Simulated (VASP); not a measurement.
Single-point calculation, with input and output: KTaO$_{3}$

- system: KTaO$_{3}$ (P4/mmm, 5 atoms in the cell)
- method: DFT, plane waves, PAW, settings varied from a PBE run (VASP 6.6.1)

The structure derives from an entry of the Crystallography Open Database. The geometry comes from this level: r2SCAN (a point of a series of strains).

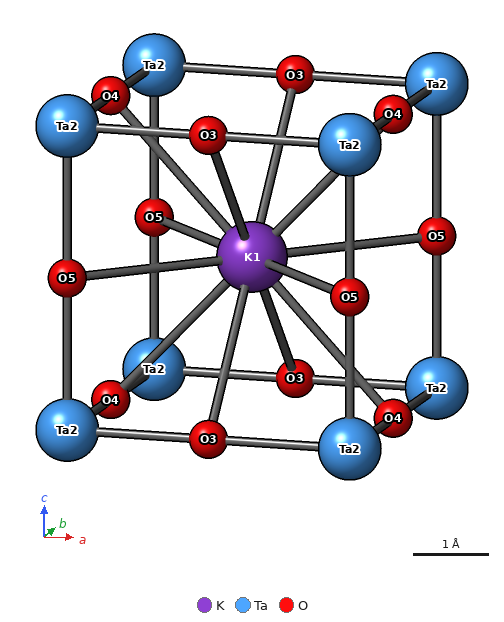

Figure 1. The structure as given in the input (ball-and-stick view of the cell of the calculation, seen slightly off an axis; atoms are numbered from 1 in the order of the input). An atom can appear more than once, as a periodic image.

Key numbers:

```json
{"quantity": "outcome", "value": "converged"}
{"quantity": "space group (tolerance 0.01 Å)", "value": "P4/mmm (123)"}
{"quantity": "electrons treated", "value": "38"}
{"quantity": "free energy", "value": "−40.9392 eV"}
{"quantity": "Fermi energy", "value": "1.989 eV"}
{"quantity": "pressure", "value": "−3.33 GPa"}
{"quantity": "largest force (length of the vector)", "value": "under 0.001 eV/Å"}
{"quantity": "hardware", "value": "1 CPU thread, shared host"}
{"quantity": "wall time", "value": "91 s"}
{"quantity": "peak memory", "value": "0.35 GiB"}
```

Settings chosen away from the usual ones: ISPIN = 2; MAGMOM = -1 1 1 1 -1; EDIFF = 0.0001; ADDGRID = .TRUE.. These settings are looser than, or depart from, a standard set-up, so the numbers are not reference values for this system. Spin–orbit coupling is left out, which matters for Ta.

INCAR:
```
ENCUT = 520.000000
SIGMA = 0.020000
GGA = PE
PREC = Accurate
IBRION = -1
ISIF = 2
ISMEAR = -1
NBANDS = 27
NELM = 120
NSW = 0
LASPH = .TRUE.
LCHARG = .FALSE.
LWAVE = .FALSE.
LREAL = .FALSE.
ISPIN = 2
MAGMOM = -1 1 1 1 -1
EDIFF = 0.0001
ADDGRID = .TRUE.
```

KPOINTS:
```
KPOINTS created by Atomic Simulation Environment
0
Gamma
6 6 6
0 0 0
```

POSCAR:
```
K  Ta O
 1.0000000000000000
     3.9901309586000000    0.0000000000000000    0.0000000000000000
     0.0000000000000000    3.9901309586000000    0.0000000000000000
     0.0000000000000000    0.0000000000000000    4.2020069124999999
 K   Ta  O
   1   1   3
Cartesian
  1.9950654793000000  1.9950654793000000  2.1010034562500000
  0.0000000000000000  0.0000000000000000  0.0000000000000000
  1.9950654793000000  0.0000000000000000  0.0000000000000000
  0.0000000000000000  1.9950654793000000  0.0000000000000000
  0.0000000000000000  0.0000000000000000  2.1010034562500000
```

Command:
```bash
mpirun -np 1 vasp_std
```

OSZICAR:
```
N       E                     dE             d eps       ncg     rms          rms(c)
DAV:   1     0.319330935694E+03    0.31933E+03   -0.20282E+04  4320   0.138E+03
DAV:   2    -0.291287792321E+02   -0.34846E+03   -0.33890E+03  5150   0.401E+02
DAV:   3    -0.477475161037E+02   -0.18619E+02   -0.18533E+02  6314   0.897E+01
DAV:   4    -0.483119500226E+02   -0.56443E+00   -0.56361E+00  6976   0.101E+01
DAV:   5    -0.483155912197E+02   -0.36412E-02   -0.36406E-02  5783   0.782E-01    0.331E+01
DAV:   6    -0.410980646511E+02    0.72175E+01   -0.37413E+01  5061   0.399E+01    0.120E+01
DAV:   7    -0.410094991891E+02    0.88565E-01   -0.22371E+00  5432   0.926E+00    0.859E+00
DAV:   8    -0.409425702159E+02    0.66929E-01   -0.43789E-01  5314   0.528E+00    0.304E+00
DAV:   9    -0.409423544437E+02    0.21577E-03   -0.28268E-02  5484   0.121E+00    0.758E-01
DAV:  10    -0.409395044768E+02    0.28500E-02   -0.67262E-03  5831   0.568E-01    0.211E-01
DAV:  11    -0.409391209969E+02    0.38348E-03   -0.48084E-03  5820   0.458E-01    0.107E-01
DAV:  12    -0.409391736995E+02   -0.52703E-04   -0.33275E-04  4903   0.126E-01
   1 F= -.40939174E+02 E0= -.40939174E+02  d E =-.229489E-12  mag=    -0.0000
```

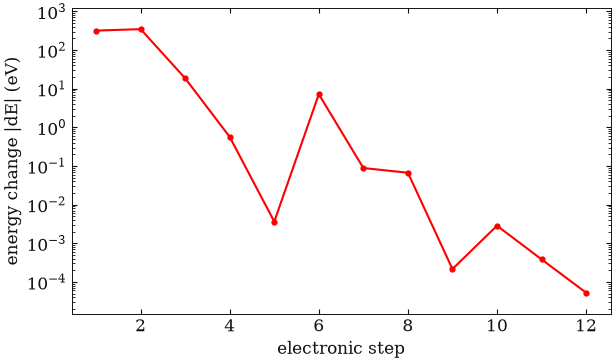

Figure 2. Convergence of the self-consistent field: energy change |dE| against the electronic step. It takes 12 electronic steps. The density is held fixed in the first few steps, and dE rises again when its update begins.

Parts of OUTCAR:
```
k-points           NKPTS =     40   k-points in BZ     NKDIM =     40   number of bands    NBANDS=     27

   NELECT =      38.0000    total number of electrons

   dimension x,y,z NGX =    30 NGY =   30 NGZ =   32
   dimension x,y,z NGXF=    60 NGYF=   60 NGZF=   64

  energy-cutoff  :      520.00
  volume of cell :       66.90
      direct lattice vectors                 reciprocal lattice vectors
     3.990130959  0.000000000  0.000000000     0.250618341  0.000000000  0.000000000
     0.000000000  3.990130959  0.000000000     0.000000000  0.250618341  0.000000000
     0.000000000  0.000000000  4.202006912     0.000000000  0.000000000  0.237981522

 k-points in reciprocal lattice and weights: KPOINTS created by Atomic Simulation Env
   0.00000000  0.00000000  0.00000000       0.005
   0.16666667  0.00000000  0.00000000       0.019
   0.33333333  0.00000000  0.00000000       0.019
   0.50000000  0.00000000  0.00000000       0.009
   0.16666667  0.16666667  0.00000000       0.019
   0.33333333  0.16666667  0.00000000       0.037
   0.50000000  0.16666667  0.00000000       0.019
   0.33333333  0.33333333  0.00000000       0.019
   0.50000000  0.33333333  0.00000000       0.019
   0.50000000  0.50000000  0.00000000       0.005
   0.00000000  0.00000000  0.16666667       0.009
   0.16666667  0.00000000  0.16666667       0.037
   0.33333333  0.00000000  0.16666667       0.037
   0.50000000  0.00000000  0.16666667       0.019
   0.16666667  0.16666667  0.16666667       0.037
   0.33333333  0.16666667  0.16666667       0.074
   0.50000000  0.16666667  0.16666667       0.037
   0.33333333  0.33333333  0.16666667       0.037
   0.50000000  0.33333333  0.16666667       0.037
   0.50000000  0.50000000  0.16666667       0.009
   0.00000000  0.00000000  0.33333333       0.009
   0.16666667  0.00000000  0.33333333       0.037
   0.33333333  0.00000000  0.33333333       0.037
   0.50000000  0.00000000  0.33333333       0.019
   0.16666667  0.16666667  0.33333333       0.037
   0.33333333  0.16666667  0.33333333       0.074
   0.50000000  0.16666667  0.33333333       0.037
   0.33333333  0.33333333  0.33333333       0.037
   0.50000000  0.33333333  0.33333333       0.037
   0.50000000  0.50000000  0.33333333       0.009
   0.00000000  0.00000000  0.50000000       0.005
   0.16666667  0.00000000  0.50000000       0.019
   0.33333333  0.00000000  0.50000000       0.019
   0.50000000  0.00000000  0.50000000       0.009
   0.16666667  0.16666667  0.50000000       0.019
   0.33333333  0.16666667  0.50000000       0.037
   0.50000000  0.16666667  0.50000000       0.019
   0.33333333  0.33333333  0.50000000       0.019
   0.50000000  0.33333333  0.50000000       0.019
   0.50000000  0.50000000  0.50000000       0.005

 E-fermi :   1.9894

 k-point     1 :       0.0000    0.0000    0.0000
  band No.  band energies     occupation
      1     -32.9331      1.00000
      2     -32.9331      1.00000
      3     -32.8874      1.00000
      4     -25.9151      1.00000
      5     -16.0514      1.00000
      6     -15.4812      1.00000
      7     -14.8762      1.00000
      8      -9.4997      1.00000
      9      -9.4258      1.00000
     10      -9.4258      1.00000
     11      -1.1203      1.00000
     12      -0.9595      1.00000
     13      -0.9595      1.00000
     14       0.2711      1.00000
     15       0.5028      1.00000
     16       0.5028      1.00000
     17       0.7947      1.00000
     18       0.9106      1.00000
     19       0.9106      1.00000
     20       3.4789      0.00000
     21       3.4789      0.00000
     22       3.5424      0.00000
     23       6.9086      0.00000
     24       7.9542      0.00000
     25       8.0160      0.00000
     26       9.3940      0.00000
     27       9.6504      0.00000

 k-point     2 :       0.1667    0.0000    0.0000
  band No.  band energies     occupation
      1     -32.9551      1.00000
      2     -32.9322      1.00000
      3     -32.8865      1.00000
      4     -25.9093      1.00000
      5     -15.9440      1.00000
      6     -15.3534      1.00000
      7     -14.8799      1.00000
      8      -9.4904      1.00000
      9      -9.4161      1.00000
     10      -9.4008      1.00000
     11      -1.7039      1.00000
     12      -1.1528      1.00000
     13      -0.9966      1.00000
     14      -0.1221      1.00000
     15       0.0465      1.00000
     16       0.1179      1.00000
     17       0.5756      1.00000
     18       0.6828      1.00000
     19       0.8599      1.00000
     20       3.5163      0.00000
     21       4.2782      0.00000
     22       4.3286      0.00000
     23       7.0473      0.00000
     24       8.2238      0.00000
     25       9.0479      0.00000
     26       9.7818      0.00000
     27      10.0125      0.00000

 k-point     3 :       0.3333    0.0000    0.0000
  band No.  band energies     occupation
      1     -32.9986      1.00000
      2     -32.9306      1.00000
      3     -32.8849      1.00000
      4     -25.8977      1.00000
      5     -15.8588      1.00000
      6     -14.9766      1.00000
      7     -14.8229      1.00000
      8      -9.4717      1.00000
      9      -9.3965      1.00000
     10      -9.3498      1.00000
     11      -3.3184      1.00000
     12      -1.2219      1.00000
     13      -1.1111      1.00000
     14      -0.7325      1.00000
     15      -0.5233      1.00000
     16      -0.3931      1.00000
     17       0.2849      1.00000
     18       0.6137      1.00000
     19       0.7751      1.00000
     20       3.5934      0.00000
     21       5.6455      0.00000
     22       5.6707      0.00000
     23       7.1997      0.00000
     24       8.8828      0.00000
     25      10.1028      0.00000
     26      10.6143      0.00000
     27      11.3044      0.00000

 k-point     4 :       0.5000    0.0000    0.0000
  band No.  band energies     occupation
      1     -33.0202      1.00000
      2     -32.9297      1.00000
      3     -32.8840      1.00000
      4     -25.8919      1.00000
      5     -15.8491      1.00000
      6     -14.9281      1.00000
      7     -14.5851      1.00000
      8      -9.4623      1.00000
      9      -9.3867      1.00000
     10      -9.3239      1.00000
     11      -4.1043      1.00000
     12      -1.2611      1.00000
     13      -1.2054      1.00000
     14      -0.9700      1.00000
     15      -0.6989      1.00000
     16      -0.5757      1.00000
     17       0.1642      1.00000
     18       0.5921      1.00000
     19       0.7360      1.00000
     20       3.6333      0.00000
     21       6.3222      0.00000
     22       6.3284      0.00000
     23       7.2440      0.00000
     24       9.3135      0.00000
     25      10.3184      0.00000
     26      10.9985      0.00000
     27      11.7795      0.00000

 k-point     5 :       0.1667    0.1667    0.0000
  band No.  band energies     occupation
      1     -32.9544      1.00000
      2     -32.9540      1.00000
      3     -32.8857      1.00000
      4     -25.9041      1.00000
      5     -15.7776      1.00000
      6     -15.2848      1.00000
      7     -14.8753      1.00000
      8      -9.4797      1.00000
      9      -9.4441      1.00000
     10      -9.3636      1.00000
     11      -1.7789      1.00000
     12      -1.6677      1.00000
     13      -1.1904      1.00000
     14      -0.8385      1.00000
     15      -0.3592      1.00000
     16       0.4310      1.00000
     17       0.4383      1.00000
     18       0.4668      1.00000
     19       0.6669      1.00000
     20       4.2432      0.00000
     21       4.3689      0.00000
     22       4.8337      0.00000
     23       7.2043      0.00000
     24       9.0260      0.00000
     25       9.5602      0.00000
     26      10.1604      0.00000
     27      10.3007      0.00000

 [... the levels of 34 k-points are left out ...]

 k-point    40 :       0.5000    0.5000    0.5000
  band No.  band energies     occupation
      1     -33.0143      1.00000
      2     -33.0143      1.00000
      3     -32.9230      1.00000
      4     -25.8699      1.00000
      5     -14.5626      1.00000
      6     -14.5626      1.00000
      7     -14.2256      1.00000
      8      -9.6652      1.00000
      9      -9.6652      1.00000
     10      -9.6473      1.00000
     11      -4.1598      1.00000
     12      -4.0591      1.00000
     13      -3.2094      1.00000
     14      -2.6590      1.00000
     15      -2.1635      1.00000
     16      -2.1635      1.00000
     17       1.3894      1.00000
     18       1.4845      1.00000
     19       1.4845      1.00000
     20       7.3466      0.00000
     21       7.3466      0.00000
     22       7.7468      0.00000
     23      10.0878      0.00000
     24      10.0878      0.00000
     25      10.4052      0.00000
     26      11.8764      0.00000
     27      12.4506      0.00000

  Total        0.6849800      0.6849800     -5.5427820      0.0000000      0.0000000      0.0000000
  in kB       16.4042884     16.4042884   -132.7416833      0.0000000      0.0000000      0.0000000
  external PRESSURE =     -33.3110355 kB  Pullay stress =       0.0000000 kB

 POSITION                                       TOTAL-FORCE (eV/Angst)
 -----------------------------------------------------------------------------------
      1.99507      1.99507      2.10100         0.000000      0.000000      0.000000
      0.00000      0.00000      0.00000         0.000000      0.000000      0.000000
      1.99507      0.00000      0.00000         0.000000      0.000000      0.000000
      0.00000      1.99507      0.00000         0.000000      0.000000      0.000000
      0.00000      0.00000      2.10100         0.000000      0.000000      0.000000
 -----------------------------------------------------------------------------------
    total drift:                                0.000000     -0.000000      0.000000

  FREE ENERGIE OF THE ION-ELECTRON SYSTEM (eV)
  ---------------------------------------------------
  free  energy   TOTEN  =       -40.9391736995 eV

  energy  without entropy=      -40.9391736995  energy(sigma->0) =      -40.93917370
```

Hardware used: one MPI rank of Intel Xeon Platinum 8488C. The machine was shared with other jobs.
